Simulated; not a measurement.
# Ti: energy over volume and magnetic moment

Aim: map the energy of Ti (Fm-3m, No. 225; 1 atom in the cell) over two coordinates, and find its wells, ridges and stiffness.

This is Ti in the fcc structure; at room conditions it is hcp.

Program: an electronic-structure code. Level of theory: DFT PBE, scalar-relativistic, plane waves, PAW. These are calculated values, not measurements.

27 further runs of the same task are left out: 27 set aside as unsound or not needed.

## 1. The starting structure

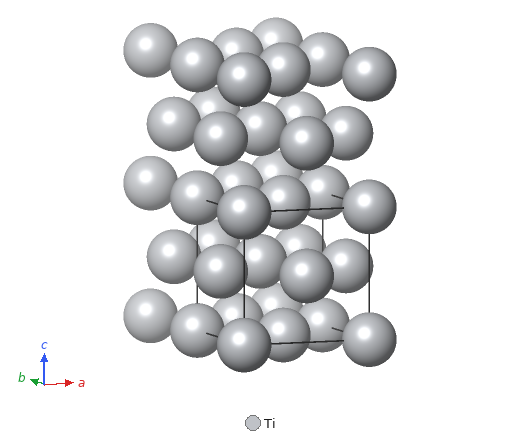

The starting structure, seen slightly off an axis (titanium light grey). 1×2×2 cells are drawn. Atoms on the faces are drawn again on the opposite ones. The cell drawn here is the conventional one.

Coordinates:

```cif
data_structure
_symmetry_space_group_name_H-M 'Fm-3m'
_symmetry_Int_Tables_number 225
_cell_length_a 4.0600
_cell_length_b 4.0600
_cell_length_c 4.0600
_cell_angle_alpha 90.000
_cell_angle_beta 90.000
_cell_angle_gamma 90.000
_cell_volume 66.92
loop_
_atom_site_label
_atom_site_type_symbol
_atom_site_symmetry_multiplicity
_atom_site_Wyckoff_symbol
_atom_site_fract_x
_atom_site_fract_y
_atom_site_fract_z
_atom_site_occupancy
Ti1 Ti 4 a 0.00000 0.00000 0.00000 1
```

Source of the structure: the Crystallography Open Database.

## 2. Probe: one point at the start

The input, input.yaml:

```yaml
crystal:
  lattice:
    - [0.0, 2.03, 2.03]
    - [2.03, 0.0, 2.03]
    - [2.03, 2.03, 0.0]
  atoms:
    - { symbol: Ti, position: [0.0, 0.0, 0.0] }
basis:
  ecutwfc: 520.0
kpoints:
  mp_grid: { grid: [8, 8, 8] }
hamiltonian:
  xc: pbe
  pseudopotentials: { kind: paw }
scf:
  occupations: { method: gaussian, width: 0.1 }
output:
  forces: true
  stress: true
  eigenvalues: true
```

Launch:

```console
$ dft run input.yaml --threads 1 --pin off --max-ram 2048MiB --backend cpu --events-out ev --progress --plain --runs-dir out
```

The log of the run (excerpt; [...] marks lines left out):

```text
Warning: RAYON_NUM_THREADS=1 ignored (pool sized by the plan → 1); use --threads N
[...]
Pseudopotentials: kind: paw
Pseudopotential: Ti, paw, valence charge 12, recommended cutoff 420 eV (normal), Ti.paw
Functional definition: PBE
[...]
Crystal: 1 atoms, lattice volume = 16.731 Å³
Basis set: ecut = 520 eV, 459 PW (Γ), exchange–correlation on 48×48×48 points (8 copies of the dense FFT grid, shifted against one another)
Bands: 10, of which v1, the nominal top of the filled ones, is band 6 counted from 1 (5 counted from 0)
Symmetry: 48 space group operations
Space group: Fm-3m (ITA 225), of the structure as read, at distance tolerance 2.6e-5 Å
k-points: 29 of 512
[...]
SCF iter   1: F=—  HF=-2499.600611 eV  |F-HF|=—  |Δ(HF+E_count)|=         —  Δρ=4.10e-3  dr2=1.35e-3  ethr=1.77e-3  ⟨swp⟩=4.4  Hψ=1531  notcnv=0
[...]
SCF iter   6: F=-2499.600664 eV  HF=-2499.600664 eV  |F-HF|=2.54e-10  |Δ(HF+E_count)|=   7.55e-9  Δρ=2.04e-6  dr2=5.96e-10  ethr=2.13e-10  ⟨swp⟩=2.2  Hψ=958  notcnv=0
[...]
SCF converged after 6 iterations
Free energy (F): -2499.600664 eV
[...]
E sigma→0 (E₀):  -2499.597214 eV
Entropy (-TS):   -0.006901 eV (-6.901 meV/atom)
Fermi energy:    13.889365 eV
[...]
--- Forces (eV/Å), atoms counted from 1 ---
  atom   1  Ti    -0.00000000    -0.00000000     0.00000000
[...]
--- Stress (GPa, compression-positive) ---
        4.398102      -0.000000       0.000000
        0.000000       4.398102       0.000000
       -0.000000      -0.000000       4.398102
  P = ⅓ Tr σ = 4.3981 GPa (43.981 kbar)
--- Band table (eV; the first three rows and the last of 29) ---
  k-point 0: bands = ["-42.7506", "-18.5804", "-18.5804", "-18.5804", "7.7114", "14.7547", "14.7547", "14.7547", "16.4767", "16.4767"]
[...]
```

Run time: 1.1 s. Hardware: 1 thread of Arm Neoverse N1, shared host; peak memory 0.26 GiB.

The probe gives pressure 4.4 GPa, largest force 0.00 eV/Å, gap on this mesh none (metal). By this gap the next run takes a mesh of 18×18×18.

## 3. Relaxing cell and atoms

input.yaml, as its differences from that of step 2:

```diff
@@ -10,3 +10,3 @@
 kpoints:
-  mp_grid: { grid: [8, 8, 8] }
+  mp_grid: { grid: [18, 18, 18] }
 hamiltonian:
@@ -20 +20,6 @@
   eigenvalues: true
+relax:
+  adjacent_minimum: "off"
+  f_tol: 0.005
+  max_steps: 80
+  cell: { stress_tol: 0.05 }
```

Launch:

```console
$ dft run input.yaml --threads 1 --pin off --max-ram 2048MiB --backend cpu --events-out ev --progress --plain --runs-dir out
```

The log of the run:

```text
Warning: RAYON_NUM_THREADS=1 ignored (pool sized by the plan → 1); use --threads N
Engine: dft, aarch64-unknown-linux-gnu
[... 3 set-up lines as earlier in the session ...]
  parameter kappa = 0.804
  parameter beta = 0.06672455060314922
  exchange = pbe_x(kappa = kappa, mu = beta*pi^2/3)
  correlation = pbe_c(beta = beta)
Crystal: 1 atoms, lattice volume = 16.731 Å³
Basis set: ecut = 520 eV, 459 PW (Γ), exchange–correlation on 48×48×48 points (8 copies of the dense FFT grid, shifted against one another)
Bands: 10, of which v1, the nominal top of the filled ones, is band 6 counted from 1 (5 counted from 0)
[... 2 set-up lines as earlier in the session ...]
k-points: 195 of 5832
Non-local potential: Ti, projectors of the file, l = 0: 3, l = 1: 2, l = 2: 3, l = 3: 1
PAW form: soft (Blöchl's): semilocal exchange-correlation on the pseudo side does not see the compensation charge
PAW one-centre angular grid: Ti, 590 points (default); XC on 64 Gauss nodes
Initial density: superposition of atomic densities (neutral atoms: chi_scale 0, normalization atom), corrected by the library's trained network
Initial wavefunctions: pseudopotential atomic-orbital guess
Functional: x = pbe(κ = 0.804, μ = 0.2195149727645171), c = pbe(β = 0.06672455060314922)
SCF iter   1: F=—  HF=-2499.605057 eV  |F-HF|=—  |Δ(HF+E_count)|=         —  Δρ=2.60e-3  dr2=2.83e-4  ethr=1.77e-3  ⟨swp⟩=4.4  Hψ=10304  notcnv=0
preconditioner: auto → none  [metal: Δε(μ)=0.010 eV  Ē_g=4.281 eV  σ=0.100 eV  W_gap=0.06  n_scr=0 (ndim 8)  ℏωp=18.2 eV  f_vac=0.000  D(μ)=1.70/eV (n_scr^D=14)]
SCF iter   2: F=—  HF=-2499.605155 eV  |F-HF|=—  |Δ(HF+E_count)|=   9.81e-5  Δρ=1.32e-3  dr2=6.33e-5  ethr=2.35e-6  ⟨swp⟩=1.9  Hψ=3991  notcnv=0
SCF iter   3: F=—  HF=-2499.605277 eV  |F-HF|=—  |Δ(HF+E_count)|=   1.22e-4  Δρ=2.99e-4  dr2=1.19e-5  ethr=5.27e-7  ⟨swp⟩=2.2  Hψ=2478  notcnv=0
SCF iter   4: F=—  HF=-2499.605275 eV  |F-HF|=—  |Δ(HF+E_count)|=   2.68e-6  Δρ=3.91e-5  dr2=1.92e-7  ethr=9.95e-8  ⟨swp⟩=2.1  Hψ=2813  notcnv=0
iter 5 did not close the SCF: its close was put off for the readings that it lacked (scf_convergence_deferred on its scf_iter line)
SCF iter   5: F=-2499.605275 eV  HF=-2499.605275 eV  |F-HF|=2.02e-9  |Δ(HF+E_count)|=   2.31e-8  Δρ=6.14e-6  dr2=3.82e-9  ethr=1.60e-9  ⟨swp⟩=2.8  Hψ=3132  notcnv=0
SCF iter   6: F=-2499.605275 eV  HF=-2499.605275 eV  |F-HF|=3.37e-10  |Δ(HF+E_count)|=  1.55e-11  Δρ=1.86e-6  dr2=5.00e-10  ethr=3.18e-11  ⟨swp⟩=1.3  Hψ=5985  notcnv=0
SCF 1 converged in 6 iterations: F = -2499.605275 eV  dr2 = 5.00e-10
relax step   1: F+E_penalty+E_count = -2499.60527467 eV  Δ(F+E_penalty+E_count) = +0.000e0 eV  max|allowed force component| = 0.000e0 eV/Å  Δτ_max = 0.0000 Å  P = +4.381 GPa  Ω = 16.731 Å³  (6 SCF iters, dr2 threshold 1.00e-7 eV, accepted)
Crystal: 1 atoms, lattice volume = 17.878 Å³
Basis set: ecut = 520 eV, 531 PW (Γ), exchange–correlation on 48×48×48 points (8 copies of the dense FFT grid, shifted against one another)
Initial density: handed on by an earlier stage of this run
Initial wavefunctions: those handed on with the density
iter 1 solved again at ethr=4.99e-6 eV; its pass at ethr=3.10e-3 eV (dr2=5.98e-4 eV) is discarded
SCF iter   1: F=—  HF=-2499.609193 eV  |F-HF|=—  |Δ(HF+E_count)|=         —  Δρ=1.82e-3  dr2=6.31e-4  ethr=4.99e-6  ⟨swp⟩=1.6  Hψ=13606  notcnv=0
preconditioner: auto → none  [metal: Δε(μ)=0.005 eV  Ē_g=3.986 eV  σ=0.100 eV  W_gap=0.03  n_scr=0 (ndim 8)  ℏωp=17.6 eV  f_vac=0.000  D(μ)=1.81/eV (n_scr^D=26)]
SCF iter   2: F=—  HF=-2499.609179 eV  |F-HF|=—  |Δ(HF+E_count)|=   1.49e-5  Δρ=1.10e-3  dr2=1.20e-4  ethr=4.99e-6  ⟨swp⟩=2.3  Hψ=2901  notcnv=0
SCF iter   3: F=—  HF=-2499.609191 eV  |F-HF|=—  |Δ(HF+E_count)|=   1.21e-5  Δρ=3.68e-4  dr2=8.81e-6  ethr=9.99e-7  ⟨swp⟩=2.9  Hψ=3160  notcnv=0
SCF iter   4: F=—  HF=-2499.609220 eV  |F-HF|=—  |Δ(HF+E_count)|=   2.92e-5  Δρ=4.30e-5  dr2=2.38e-7  ethr=7.34e-8  ⟨swp⟩=2.1  Hψ=2515  notcnv=0
SCF iter   5: F=-2499.609220 eV  HF=-2499.609220 eV  |F-HF|=2.91e-11  |Δ(HF+E_count)|=   1.53e-7  Δρ=2.11e-6  dr2=2.59e-10  ethr=8.33e-10  ⟨swp⟩=4.7  Hψ=7666  notcnv=0
SCF 2 converged in 5 iterations: F = -2499.609220 eV  dr2 = 2.59e-10
relax step   2: F+E_penalty+E_count = -2499.60922000 eV  Δ(F+E_penalty+E_count) = -3.945e-3 eV  max|allowed force component| = 0.000e0 eV/Å  Δτ_max = 0.0000 Å  P = -2.882 GPa  Ω = 17.878 Å³  energy of the carried Pulay correction = -1.602e-4 eV  (5 SCF iters, dr2 threshold 1.00e-7 eV, accepted)
Crystal: 1 atoms, lattice volume = 17.405 Å³
iter 1 solved again at ethr=9.67e-7 eV; its pass at ethr=3.10e-3 eV (dr2=1.16e-4 eV) is discarded
SCF iter   1: F=—  HF=-2499.613835 eV  |F-HF|=—  |Δ(HF+E_count)|=         —  Δρ=7.81e-4  dr2=1.13e-4  ethr=9.67e-7  ⟨swp⟩=1.9  Hψ=13602  notcnv=0
preconditioner: auto → none  [metal: Δε(μ)=0.006 eV  Ē_g=4.115 eV  σ=0.100 eV  W_gap=0.03  n_scr=0 (ndim 8)  ℏωp=17.8 eV  f_vac=0.000  D(μ)=1.76/eV (n_scr^D=14)]
SCF iter   2: F=—  HF=-2499.613826 eV  |F-HF|=—  |Δ(HF+E_count)|=   9.03e-6  Δρ=4.43e-4  dr2=1.85e-5  ethr=9.45e-7  ⟨swp⟩=2.1  Hψ=2820  notcnv=0
SCF iter   3: F=—  HF=-2499.613826 eV  |F-HF|=—  |Δ(HF+E_count)|=   6.85e-7  Δρ=1.53e-4  dr2=1.42e-6  ethr=1.54e-7  ⟨swp⟩=2.9  Hψ=3161  notcnv=0
SCF iter   4: F=-2499.613831 eV  HF=-2499.613831 eV  |F-HF|=3.17e-9  |Δ(HF+E_count)|=   4.37e-6  Δρ=1.42e-5  dr2=3.06e-8  ethr=8.33e-10  ⟨swp⟩=3.5  Hψ=8829  notcnv=0
SCF 3 converged in 4 iterations: F = -2499.613831 eV  dr2 = 3.06e-8
relax step   3: F+E_penalty+E_count = -2499.61383082 eV  Δ(F+E_penalty+E_count) = -4.611e-3 eV  max|allowed force component| = 0.000e0 eV/Å  Δτ_max = 0.0000 Å  P = -0.138 GPa  Ω = 17.405 Å³  energy of the carried Pulay correction = -9.538e-5 eV  (4 SCF iters, dr2 threshold 1.00e-7 eV, accepted)
Crystal: 1 atoms, lattice volume = 17.381 Å³
iter 1 solved again at ethr=8.27e-10 eV; its pass at ethr=3.10e-3 eV (dr2=9.93e-8 eV) is discarded
SCF iter   1: F=—  HF=-2499.613843 eV  |F-HF|=—  |Δ(HF+E_count)|=         —  Δρ=3.10e-5  dr2=1.31e-7  ethr=8.27e-10  ⟨swp⟩=2.0  Hψ=12922  notcnv=0
preconditioner: auto → none  [metal: Δε(μ)=0.010 eV  Ē_g=4.115 eV  σ=0.100 eV  W_gap=0.05  n_scr=0 (ndim 8)  ℏωp=17.8 eV  f_vac=0.000  D(μ)=1.76/eV (n_scr^D=14)]
SCF iter   2: F=—  HF=-2499.613844 eV  |F-HF|=—  |Δ(HF+E_count)|=   2.29e-7  Δρ=2.14e-5  dr2=4.11e-8  ethr=3.98e-10  ⟨swp⟩=2.7  Hψ=7129  notcnv=0
SCF iter   3: F=-2499.613844 eV  HF=-2499.613844 eV  |F-HF|=8.79e-9  |Δ(HF+E_count)|=   3.53e-8  Δρ=6.15e-6  dr2=2.91e-9  ethr=3.43e-10  ⟨swp⟩=4.9  Hψ=8447  notcnv=0
SCF 4 converged in 3 iterations: F = -2499.613844 eV  dr2 = 2.91e-9
relax step   4: F+E_penalty+E_count = -2499.61384373 eV  Δ(F+E_penalty+E_count) = -1.291e-5 eV  max|allowed force component| = 0.000e0 eV/Å  Δτ_max = 0.0000 Å  P = +0.005 GPa  Ω = 17.381 Å³  energy of the carried Pulay correction = -9.216e-5 eV  (3 SCF iters, dr2 threshold 4.78e-8 eV, accepted)
Initial wavefunctions: pseudopotential atomic-orbital guess (no wavefunctions were taken with the density)
iter 1 solved again at ethr=1.64e-8 eV; its pass at ethr=3.10e-3 eV (dr2=1.97e-6 eV) is discarded
SCF iter   1: F=—  HF=-2499.613944 eV  |F-HF|=—  |Δ(HF+E_count)|=         —  Δρ=1.11e-4  dr2=5.65e-8  ethr=1.64e-8  ⟨swp⟩=2.7  Hψ=15391  notcnv=0
preconditioner: auto → none  [metal: Δε(μ)=0.010 eV  Ē_g=4.115 eV  σ=0.100 eV  W_gap=0.06  n_scr=0 (ndim 8)  ℏωp=17.8 eV  f_vac=0.000  D(μ)=1.76/eV (n_scr^D=14)]
SCF iter   2: F=—  HF=-2499.613948 eV  |F-HF|=—  |Δ(HF+E_count)|=   3.62e-6  Δρ=5.56e-5  dr2=1.76e-8  ethr=4.71e-10  ⟨swp⟩=2.1  Hψ=3065  notcnv=0
SCF iter   3: F=—  HF=-2499.613949 eV  |F-HF|=—  |Δ(HF+E_count)|=   1.26e-6  Δρ=8.25e-6  dr2=1.00e-8  ethr=1.47e-10  ⟨swp⟩=2.2  Hψ=2486  notcnv=0
SCF iter   4: F=—  HF=-2499.613949 eV  |F-HF|=—  |Δ(HF+E_count)|=  4.55e-12  Δρ=4.69e-7  dr2=1.32e-11  ethr=8.36e-11  ⟨swp⟩=2.2  Hψ=2883  notcnv=0
SCF iter   5: F=-2499.613949 eV  HF=-2499.613949 eV  |F-HF|=0.00e0  |Δ(HF+E_count)|=  8.19e-12  Δρ=6.65e-8  dr2=3.98e-13  ethr=1.00e-12  ⟨swp⟩=4.7  Hψ=6475  notcnv=0
SCF 5 converged in 5 iterations: F = -2499.613949 eV  dr2 = 3.98e-13
relax step   5: F+E_penalty+E_count = -2499.61394911 eV  Δ(F+E_penalty+E_count) = -1.054e-4 eV  max|allowed force component| = 0.000e0 eV/Å  Δτ_max = 0.0000 Å  P = +0.010 GPa  Ω = 17.381 Å³  stress off target by 1.01e-2 GPa  SCF on the basis re-selected at this cell (its energy is not comparable with the rows above)  (5 SCF iters)
basis re-selected at this cell: Δ(F+E_penalty+E_count) = -1.054e-4 eV, ΔP = +0.005 GPa vs the last step (what re-selecting the basis moved, of the pressure what is left beyond the Pulay correction that the steps carried, after the strain that the cell walked since its last selection, with what the two solves' SCF thresholds leave and, on support functions, any second-order correction that the steps lacked; it is no measure of the basis error at this ecutwfc). This SCF's stress stands 1.01e-2 GPa from its target on what of the cell is left free (relax.cell.stress_tol is 5.00e-2 GPa) and its largest allowed force component is 0.00e0 eV/Å (relax.f_tol is 5.00e-3 eV/Å): within both
SCF converged after 5 iterations
Free energy (F): -2499.613949 eV
Harris-Foulkes:  -2499.613949 eV  (|F-HF|=0.00e0)
Internal energy: -2499.605150 eV  (E = F + TS)
E sigma→0 (E₀):  -2499.609550 eV
Entropy (-TS):   -0.008799 eV (-8.799 meV/atom)
Fermi energy:    13.250884 eV
--- Per-component energies (eV) ---
  E_band       = -157.310780
  E_kinetic    = 272.491580
  E_local      = -813.248593  (includes V_loc(G=0)·N_el)
  E_nonlocal   = 8.153323
  E_hartree    = 334.088356
  E_xc         = -97.441198
  E_vxc        = -121.903622  (∫ρ·V_xc dr)
  E_paw        = -1047.637264  (= ΣΔE_a)
  E_vpaw       = -170.980256  (= ΣTr[D̂ρ^β])
  E_aug_tail   = 0.000057  (compensation charges beyond the density's cutoff)
  E_ewald      = -1156.011411
  E_smearing   = -0.008799  (= −TS)
  E_closure    = -0.000000  (closes the sum)
  Σ components = -2499.613949   (vs F -2499.613949, Δ=0.00e0)
--- Forces (eV/Å), atoms counted from 1 ---
  atom   1  Ti    -0.00000000     0.00000000     0.00000000
  max |Σ_I F_I| component: 2.47e-32 eV/Å
--- Stress (GPa, compression-positive) ---
        0.010090       0.000000      -0.000000
        0.000000       0.010090      -0.000000
       -0.000000       0.000000       0.010090
  P = ⅓ Tr σ = 0.0101 GPa (0.101 kbar)
--- Band table (eV; the first three rows and the last of 195) ---
  k-point 0: bands = ["-43.4163", "-19.2914", "-19.2914", "-19.2914", "7.1811", "14.1290", "14.1290", "14.1290", "15.7641", "15.7641"]
  k-point 1: bands = ["-43.4127", "-19.3123", "-19.2940", "-19.2940", "7.2810", "14.0666", "14.1655", "14.1655", "15.7402", "15.7402"]
  k-point 2: bands = ["-43.4021", "-19.3723", "-19.3015", "-19.3015", "7.5739", "13.8965", "14.2605", "14.2605", "15.6866", "15.6866"]
  k-point 194: bands = ["-43.2533", "-19.7570", "-19.6895", "-19.5360", "11.6882", "12.5949", "13.1710", "15.4445", "17.1093", "21.0568"]
--- Relaxed structure (4 steps of the walk, 4 accepted, 1 SCFs on fresh bases) ---
  F+E_penalty+E_count = -2499.61394911 eV   max|allowed force component| = 0.000e0 eV/Å   (the final SCF, on the basis selected at the relaxed cell)
  cell:  # Å, volume = 17.3814 Å³
    - [3.8215290246716934e-35, 2.055977960677737, 2.055977960677737]
    - [2.055977960677737, -1.7515341363078591e-34, 2.055977960677737]
    - [2.055977960677737, 2.055977960677737, -1.6241498354854693e-34]
  atoms:
    - { symbol: Ti, position: [0.0, 0.0, 0.0] }
```

Wall time 24 s (1 thread of Arm Neoverse N1, shared host); peak memory 0.34 GiB.

The steps of the relaxation:

| step | E - E(step 1) (eV/cell) | largest force component (eV/Å) | pressure (GPa) | volume (Å³) |
| --- | --- | --- | --- | --- |
| 1 | 0.0000 | 0.0000 | 4.38 | 16.73 |
| 2 | -0.0039 | 0.0000 | -2.88 | 17.88 |
| 3 | -0.0086 | 0.0000 | -0.14 | 17.40 |
| 4 | -0.0086 | 0.0000 | 0.01 | 17.38 |
| 5 | -0.0087 | 0.0000 | 0.01 | 17.38 |

Step 1 is the start. Step 5 repeats the geometry before it on a plane-wave basis chosen anew for that cell, so its energy need not be comparable with the rows above.

Lengths and angles in the start's conventional setting:

|  | before | after | change |
| --- | --- | --- | --- |
| a (Å) | 4.060 | 4.112 | +1.3 % |
| b (Å) | 4.060 | 4.112 | +1.3 % |
| c (Å) | 4.060 | 4.112 | +1.3 % |
| volume (Å³/atom) | 16.73 | 17.38 | +3.9 % |
| shortest distance (Å) | 2.871 | 2.908 | +1.3 % |
| space group (0.01 Å) | Fm-3m | Fm-3m | same |

The run keeps the 48 symmetry operations of the start, so it could not have lowered the symmetry.

## 4. The zero of the map

The input, input.yaml:

```yaml
crystal:
  lattice:
    - [0.0, 2.0559779607, 2.0559779607]
    - [2.0559779607, 0.0, 2.0559779607]
    - [2.0559779607, 2.0559779607, 0.0]
  atoms:
    - { symbol: Ti, position: [0.0, 0.0, 0.0] }
basis:
  ecutwfc: 520.0
kpoints:
  mp_grid: { grid: [20, 20, 20] }
hamiltonian:
  xc: pbe
  pseudopotentials: { kind: paw }
scf:
  occupations: { method: gaussian, width: 0.15 }
output:
  forces: true
  stress: true
  eigenvalues: true
  write_density: true
  write_potential: true
  elf: true
  volumetric_format: npy
```

Launch:

```console
$ dft run input.yaml --threads 1 --pin off --max-ram 2048MiB --backend cpu --events-out ev --progress --plain --runs-dir out
```

The log of the run (excerpt; [...] marks lines left out):

```text
[...]
SCF converged after 6 iterations
Free energy (F): -2499.619513 eV
[...]
E sigma→0 (E₀):  -2499.609765 eV
Entropy (-TS):   -0.019494 eV (-19.494 meV/atom)
Fermi energy:    13.251281 eV
[...]
--- Forces (eV/Å), atoms counted from 1 ---
  atom   1  Ti    -0.00000000    -0.00000000     0.00000000
[...]
--- Stress (GPa, compression-positive) ---
        0.065136      -0.000000      -0.000000
       -0.000000       0.065136       0.000000
       -0.000000       0.000000       0.065136
  P = ⅓ Tr σ = 0.0651 GPa (0.651 kbar)
--- Band table (eV; the first three rows and the last of 256) ---
  k-point 0: bands = ["-43.4151", "-19.2902", "-19.2902", "-19.2902", "7.1811", "14.1297", "14.1297", "14.1297", "15.7649", "15.7649"]
[...]
```

It took 7.7 s on 1 thread of Arm Neoverse N1, shared host; peak memory 0.34 GiB.

The maps below are laid out on this run's own conventional cell (a, b, c = 4.112, 4.112, 4.112 Å).

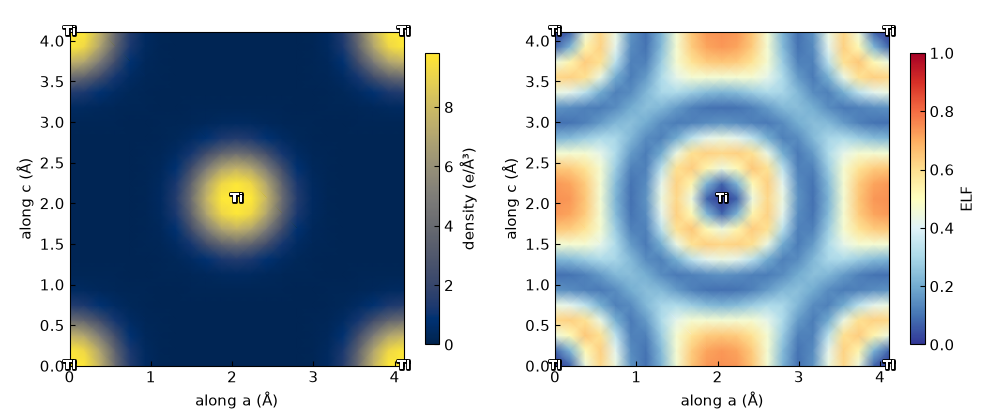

Density (left) and ELF (right) in a lattice plane of the grid's cell (edges 4.11 and 4.11 Å, at 0.000 of the third edge), which holds Ti. Only atoms in the plane are labelled. Both are smooth fields of the valence electrons: close to the nuclei they are not physical.

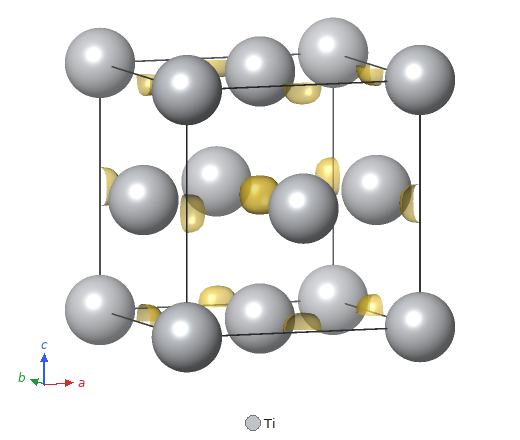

Surface of ELF = 0.68, drawn in one cell.

The highest ELF values outside the cores: 0.74 between the atoms, 2.1 Å from Ti.

## 5. Plan of the scan

The energy is mapped over volume and a fixed ferromagnetic moment.

- volume per atom: 7 values from 14.25 to 20.51 Å³
- total spin moment of the cell, held fixed: 9 values from 0.000 to 1.000 μB

Nothing else is relaxed (shape and fractional coordinates fixed). Points are written as (first, second).

Of the runs on the grid, 8 are shown in the steps below; the others differ only in the two coordinates.

## 6. Grid point (16.34 Å³, 0.000 μB)

The input, input.yaml:

```yaml
crystal:
  lattice:
    - [0.0, 2.0140264001, 2.0140264001]
    - [2.0140264001, 0.0, 2.0140264001]
    - [2.0140264001, 2.0140264001, 0.0]
  atoms:
    - { symbol: Ti, position: [0.0, 0.0, 0.0] }
basis:
  ecutwfc: 520.0
kpoints:
  mp_grid: { grid: [20, 20, 20] }
hamiltonian:
  xc: pbe
  pseudopotentials: { kind: paw }
scf:
  occupations: { method: gaussian, width: 0.15 }
  lower_state_search: "off"
output:
  forces: true
  stress: true
  eigenvalues: true
```

Launch:

```console
$ dft run input.yaml --threads 1 --pin off --max-ram 2048MiB --backend cpu --events-out ev --progress --plain --runs-dir out
```

The log of the run (excerpt; [...] marks lines left out):

```text
Warning: RAYON_NUM_THREADS=1 ignored (pool sized by the plan → 1); use --threads N
[...]
[... 3 set-up lines as earlier in the session ...]
[...]
Crystal: 1 atoms, lattice volume = 16.339 Å³
Basis set: ecut = 520 eV, 459 PW (Γ), exchange–correlation on 48×48×48 points (8 copies of the dense FFT grid, shifted against one another)
Bands: 10, of which v1, the nominal top of the filled ones, is band 6 counted from 1 (5 counted from 0)
[... 1 set-up line as earlier in the session ...]
Space group: Fm-3m (ITA 225), of the structure as read, at distance tolerance 2.5e-5 Å
k-points: 256 of 8000
[...]
SCF iter   1: F=—  HF=-2499.595880 eV  |F-HF|=—  |Δ(HF+E_count)|=         —  Δρ=2.88e-3  dr2=3.26e-4  ethr=1.77e-3  ⟨swp⟩=4.4  Hψ=13256  notcnv=0
[...]
SCF iter   6: F=-2499.596113 eV  HF=-2499.596113 eV  |F-HF|=2.33e-10  |Δ(HF+E_count)|=  3.57e-10  Δρ=1.67e-6  dr2=3.73e-10  ethr=1.90e-11  ⟨swp⟩=1.5  Hψ=7793  notcnv=0
[...]
SCF converged after 6 iterations
Free energy (F): -2499.596113 eV
[...]
E sigma→0 (E₀):  -2499.587139 eV
Entropy (-TS):   -0.017948 eV (-17.948 meV/atom)
Fermi energy:    14.255376 eV
[...]
--- Forces (eV/Å), atoms counted from 1 ---
  atom   1  Ti    -0.00000000     0.00000000     0.00000000
[...]
--- Stress (GPa, compression-positive) ---
        7.453921       0.000000      -0.000000
        0.000000       7.453921      -0.000000
       -0.000000      -0.000000       7.453921
  P = ⅓ Tr σ = 7.4539 GPa (74.539 kbar)
--- Band table (eV; the first three rows and the last of 256) ---
  k-point 0: bands = ["-42.3035", "-18.1028", "-18.1028", "-18.1028", "8.0547", "15.1708", "15.1708", "15.1708", "16.9503", "16.9503"]
[...]
```

Run time: 5.6 s. Hardware: 1 thread of Arm Neoverse N1, shared host; peak memory 0.33 GiB.

[end of part 1 of 2]
